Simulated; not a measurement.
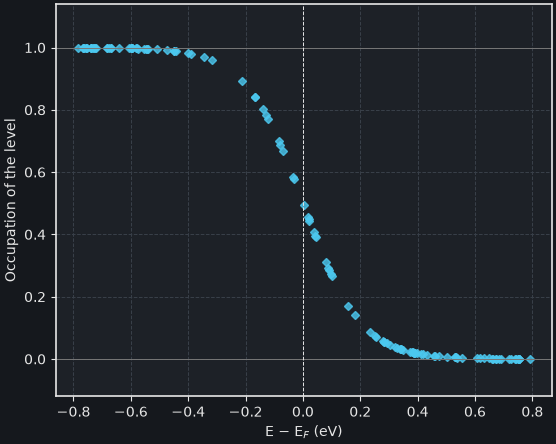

Occupations of the one-electron levels of the k mesh against their energy, from a run on V3AuN, space group Pm-3m, 5 atoms in the cell, with the program.

Name the smearing function and its width.

Answer. Fermi-Dirac smearing with a width of 0.1 eV. The occupations stay between 0 and 1 and have long exponential tails; the slope at the Fermi level is 1/(4 × width).

The run behind this (5 atoms in its input) took 5.3 min (wall time) on one thread of Arm Neoverse V2. The host was shared with other jobs. The program was a development build.
